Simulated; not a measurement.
Given this structure:

```
CELL_PARAMETERS angstrom
2.96725 -0.01511 -0.02504
-0.01511 2.88900 -0.01887
-0.03518 -0.02651 4.08916
ATOMIC_POSITIONS crystal
Ti 0.50000 0.50000 0.50089
Ag 0.02490 0.97950 0.01084
```

**What would you see if this were drawn?**

The formula is TiAg. The structure is triclinic, space group P1. It is a distorted form of a primitive tetragonal structure, space group P4/mmm (No. 123) within 0.25 Å: CuAu (L1₀) type. With Z = 1, the cell contains 1 Ti, 1 Ag. Around each Ti lie eight Ag and four Ti in a distorted cuboctahedral arrangement (2.82 to 3.01 Å to Ag, 2.89 to 2.97 Å to Ti). Ag is coordinated by eight Ti and four Ag in a distorted cuboctahedral arrangement (2.82 to 3.01 Å to Ti, 2.89 to 2.97 Å to Ag). The bonds build a three-dimensional framework.

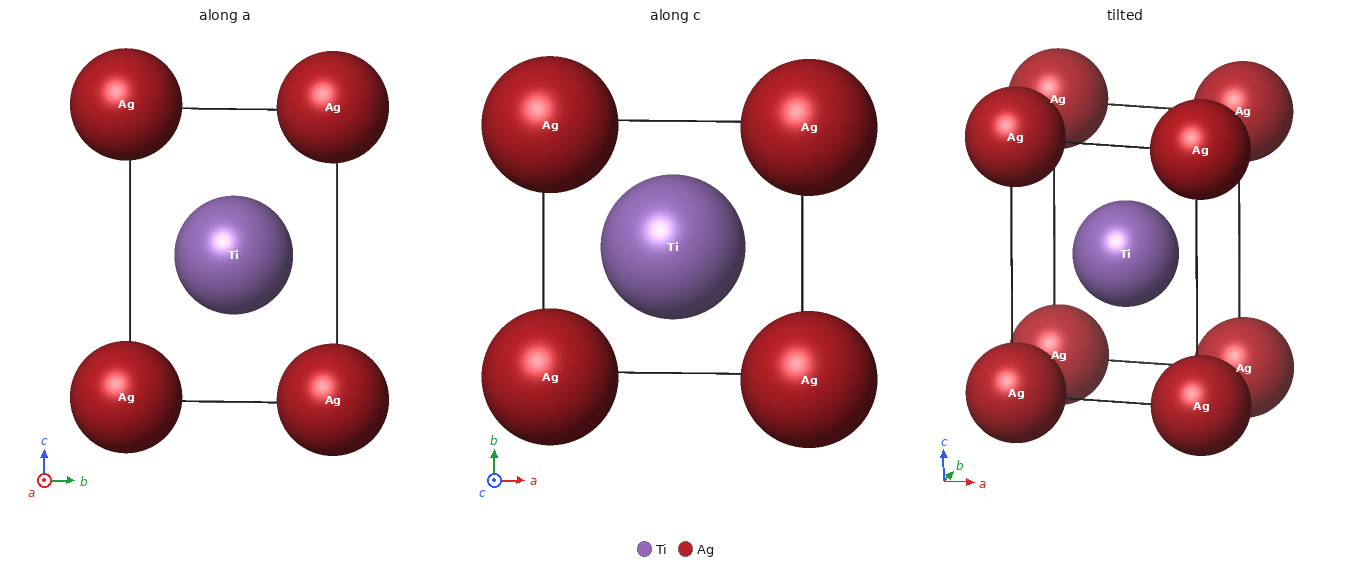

Drawn in the spheres-only manner and seen along the a axis, along the c axis and slightly off an axis. The parallelepiped is the unit cell.

The initial geometry was a structure as deposited in the Crystallography Open Database. The cell was then strained or its atoms displaced on purpose. It went into a calculation with the program.

Run time: the PBE single point behind this (2 atoms in its input) took 1.4 s of wall time on 2 threads (processor not recorded). The program was a development build.
